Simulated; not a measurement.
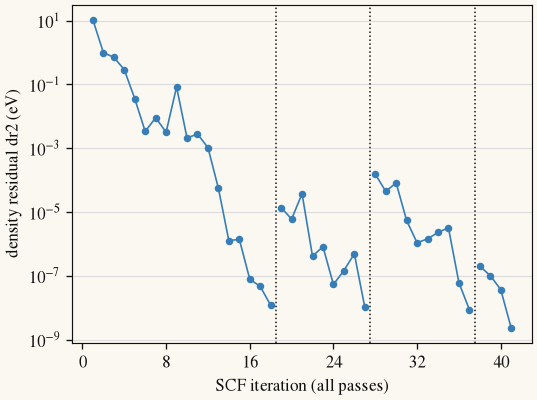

Figure. SCF iterations of a calculation: density residual dr2. KNi₂S₂ (I4/mmm, 5 atoms in the cell); DFT PBE, spin-orbit coupling, plane waves, PAW; cutoff 420 eV, 10×10×10 k-mesh, Gaussian smearing of 0.05 eV, spin-polarised. Each stretch between dotted lines is the SCF of one geometry step of a relaxation. Pass 4 re-solves the same geometry on a plane-wave basis chosen afresh for the new cell.

The run converged; it took 41 iterations in all. There are 4 passes, of 18, 9, 10 and 4 iterations. In pass 1 (steps counted along the axis), the residual falls unevenly and jumps up by a factor of two or more twice on the way down, most sharply at step 9 (by a factor of about 25). The first pass is the longest because it starts from scratch; later ones start from the previous geometry's density. The program keeps the magnetisation out of the quasi-Newton mixer until iteration 7 and then restarts the mixer with it. The relaxation met its thresholds. The residual starts near 10 and ends near 2 × 10⁻⁹ eV.

Timing: the PBE fixed-volume relaxation with spin-orbit coupling behind this (5 atoms in its input) needed 5.8 min of wall time on 4 threads of Arm Neoverse V2, with a peak memory of 1.5 GiB. The host was shared, and the program was a development build.
